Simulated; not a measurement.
# GaCl2 (doublet): trial inputs and their diagnosis at a displaced geometry (v2)

2 inputs are run for GaCl2 (doublet) as typed; the log has to tell whether the result can be used and what must change.

Computed with an electronic-structure code, Gaussian basis. Level: the settings change from run to run.

34 further runs of the same task are left out: 12 for a known fault of the program, 10 that didn't finish, 12 set aside as unsound or not needed. Runs told in other sessions of the task aren't counted.

## 1. The system

The geometry is a PBE0/def2-TZVP stationary point (not a proven minimum) with its atoms shifted at random (size 0.100 Å). No spin-orbit coupling is included. The filled d shell of Ga may be among the frozen orbitals whatever the setting's name suggests.

3 atoms, charge 0, spin multiplicity 2.

Atoms are counted from 1 here; the program's logs count them from 0.

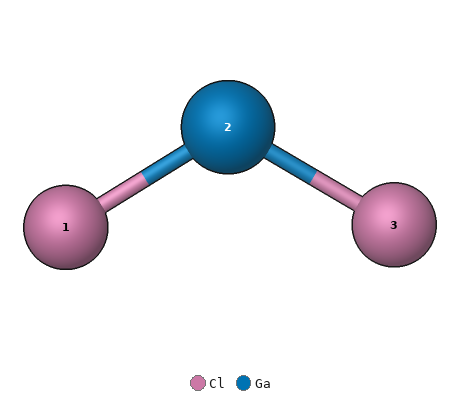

The geometry (chlorine pink, gallium blue); atoms are numbered from 1 in the order of the file.

## 2. Input 1

File in.yaml:

```yaml
crystal:
  periodic: [false, false, false]
  atoms:
    - {symbol: Cl, position_ang: [0.103993, -0.541002, 1.855092]}
    - {symbol: Ga, position_ang: [-0.060882, 0.562410, 0.004985]}
    - {symbol: Cl, position_ang: [0.015739, -0.565052, -1.864896]}
basis:
  gaussian: {orbitals: cc-pVDZ, point_charges: [{charge: -0.50, position_ang: [3.942, -0.894, -0.207]}]}
magnetization: {spin_polarized: false, initial_magnetization: 1}
correlation: {method: mp4, electrons: valence}
accuracy: high
output: {forces: true}
```

Started as:

```bash
> dft run in.yaml --threads 1 --pin off --events-out ev --progress --plain --max-ram 2393MiB
```

The log of the run:

```text
Error: YAML parse error: error: line 10 column 23: unknown variant `mp4`, expected one of mp2, rpa, ccsd, ccsd_t, bccd, bccd_t, ccsdt, ccsdt_q, ccsdt_q_b, ccsdtq, fci, sc_nevpt2, fic_nevpt4_sd, fic_mrcisd_q, fic_mrcisd_q_relaxed
  --> <input>:10:23
   |
 8 |   gaussian: {orbitals: cc-pVDZ, point_charges: [{charge: -0.50, position_ang: [3.942, -…
 9 | magnetization: {spin_polarized: false, initial_magnetization: 1}
10 | correlation: {method: mp4, electrons: valence}
   |                       ^ unknown variant `mp4`, expected one of mp2, rpa, ccsd, ccsd_t, bccd, bccd_t, ccsdt, ccsdt_q, ccsdt_q_b, ccsdtq, fci, sc_nevpt2, fic_nevpt4_sd, fic_mrcisd_q, fic_mrcisd_q_relaxed
11 | accuracy: high
12 | output: {forces: true}
   |
```

Run time: 0.03 s. Hardware: 1 thread of Arm Neoverse V2, shared host.

Diagnosis: The run was refused. The method's name isn't one that the program knows. To mend it, name one from the list in the message.

## 3. Input 2

File in.yaml:

```yaml
crystal:
  periodic: [false, false, false]
  atoms:
    - {symbol: Cl, position_ang: [0.055033, -0.286298, 0.981715]}
    - {symbol: Ga, position_ang: [-0.032219, 0.297627, 0.002638]}
    - {symbol: Cl, position_ang: [0.008329, -0.299026, -0.986903]}
basis:
  gaussian: {orbitals: cc-pVDZ}
magnetization: {spin_polarized: true, initial_magnetization: 1}
hamiltonian: {xc: hf}
output: {forces: true, orbitals: {seedname: orbitals}}
```

The command is unchanged.

The log of the run, shortened:

```text
Functional definition: HF
  name "HF"
  cite "Fock, Z. Phys. 61, 126 (1930) doi:10.1007/BF01340294"
  parent pbe
[...]
730 factors; integrals over basis functions are off by at most 3.1e-4 eV
[...]
mean field -77233.43884283 eV, -2838.2765267691 hartree, gradient 4.3e-5 eV, S^2 0.753541; 0 other end points of the search recorded, 0 dependent functions left out
[...]
reference -77233.43884283 eV, -2838.2765267691 hartree; 33, 32 occupied and 30, 31 virtual orbitals, 730 factors
Total energy: -77233.43884283 eV, -2838.2765267691 hartree
Atom 0 at     0.055033    -0.286298     0.981715 Å, force    17.387154  -112.778404   211.018485 eV/Å
Atom 1 at    -0.032219     0.297627     0.002638 Å, force   -24.245514   221.408015    -9.404349 eV/Å
Atom 2 at     0.008329    -0.299026    -0.986903 Å, force     6.858360  -108.629611  -201.614137 eV/Å
Dipole moment:     0.029321    -0.270280     0.000157 e Å
```

It took 1.8 s on 1 thread of Arm Neoverse V2, shared host.

What is wrong: The run converged, which proves nothing about the input. The coordinates are scaled by the bohr-ångström factor. The shortest distance is 1.14 Å, against 2.16 Å in the geometry of step 1. Its energy belongs to another geometry. Fix: restore the coordinates in ångström.

## 4. How the runs ended

| input | level | ended | cause | time |
| --- | --- | --- | --- | --- |
| 1 | 'mp4'/cc-pVDZ | refused | the method's name isn't one that the program knows | 0.03 s |
| 2 | HF (UHF)/cc-pVDZ | converged | the coordinates are scaled by the bohr-ångström factor | 1.8 s |

1 refused, 1 converged. The input that converges on a wrong geometry or spin is the dangerous one: no error points at it, so geometry and ⟨S²⟩ have to be checked.
